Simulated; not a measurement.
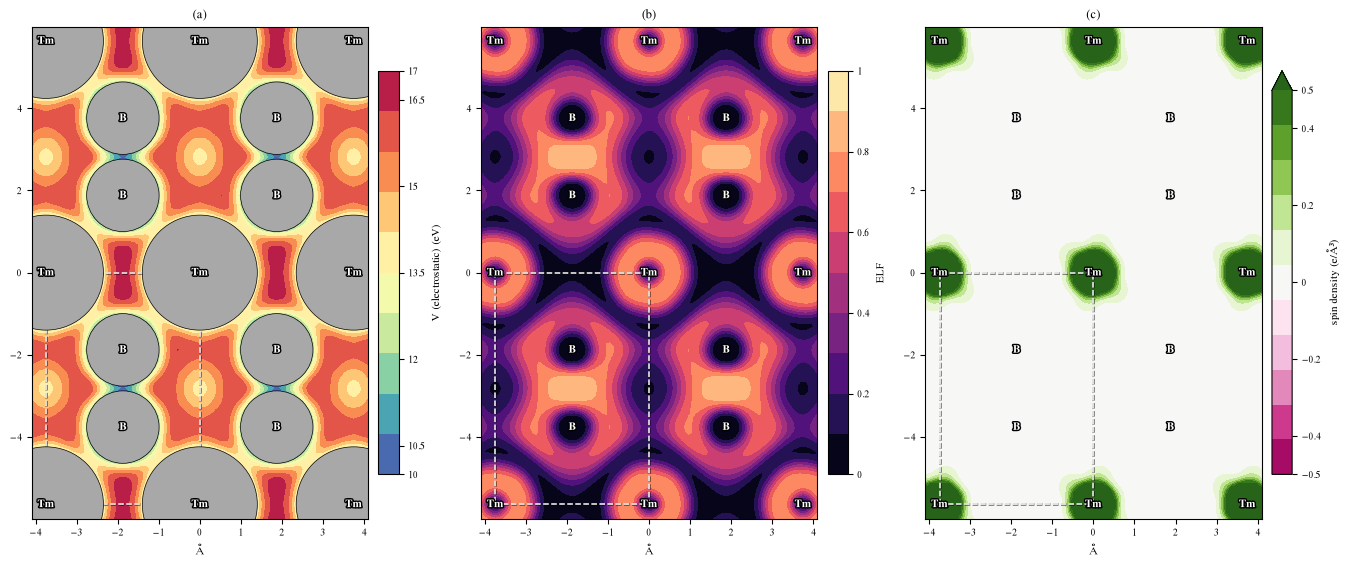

*TmB$_{2}$. (a) electrostatic potential (local pseudopotential plus Hartree) felt by an electron; (b) electron localisation function; (c) spin density on the (110) plane of the conventional cell. Grey discs cover the atomic cores in the potential map.*

Space group P6/mmm; the SCF solution may not be the lowest one; no Hubbard U on the f states and no spin–orbit coupling; the program warned that a lower state may break the symmetry and an open shell was started evenly filled; spin-polarised.

Computed with an electronic-structure code, the program Kohn-Sham DFT of a periodic cell, PBE, built-in PAW.

The density is the valence pseudo-density of a PAW calculation; it isn't the true density close to the nuclei.

Input file:

```
crystal:
  lattice:
    - [3.2573, 0.0, 0.0]
    - [-1.62865, 2.8209045477, 0.0]
    - [0.0, 0.0, 3.7473]
  atoms:
    - { symbol: Tm, position: [0.0, 0.0, 0.0], spin: 2.0 }
    - { symbol: B, position: [0.6666666667, 0.3333333333, 0.5] }
    - { symbol: B, position: [0.3333333333, 0.6666666667, 0.5] }
hamiltonian:
  xc: pbe
  pseudopotentials: { kind: paw }
magnetization:
  spin_polarized: true
kpoints:
  mp_grid: { grid: [9, 9, 7] }
scf:
  occupations: { method: fermi_dirac, width: 0.05 }
output:
  forces: true
  stress: true
  eigenvalues: true
  write_density: true
  write_potential: true
  elf: true
  volumetric_format: npy
```

Run with:

```sh
dft run input.yaml --threads 2 --pin off --max-ram 5120MiB --backend cpu --events-out ev --progress --plain --runs-dir out
```

Below, planes, directions and counts refer to the conventional cell (a = 3.26 Å, b = 3.26 Å, c = 3.75 Å, α = 90.00°, β = 90.00°, γ = 120.00°).

Q: Interpret the plot.

A:
- The section cuts through Tm and B sites.
- B–B (1.88 Å): the ELF peaks at about 0.90 between the atoms.
- Tm–B (2.65 Å): the ELF peaks at about 0.60 in the valence shell of B, 0.8 Å from its nucleus, and drops to about 0.10 between the two atoms.
- The features right at Tm lie inside the PAW spheres, where the map follows smoothed inner orbitals and isn't to be read closely.
- The spin density sits on Tm: +1.6 μB in one cell of 3 atoms: parallel moments, as they must be, since the calculation's own cell holds one magnetic site. The cell of the calculation (3 atoms) carries 1.6 μB of net spin moment.
- Outside the cores the potential energy rises away from the atoms and is highest about 1.5 Å from the nearest atoms; its zero is arbitrary.

The PBE single point behind this (3 atoms in its input) took 42 s of wall time on 2 threads of Intel Xeon at 2.7 GHz, with a peak memory of 0.41 GiB. The host was shared with other jobs. The program was a development build.
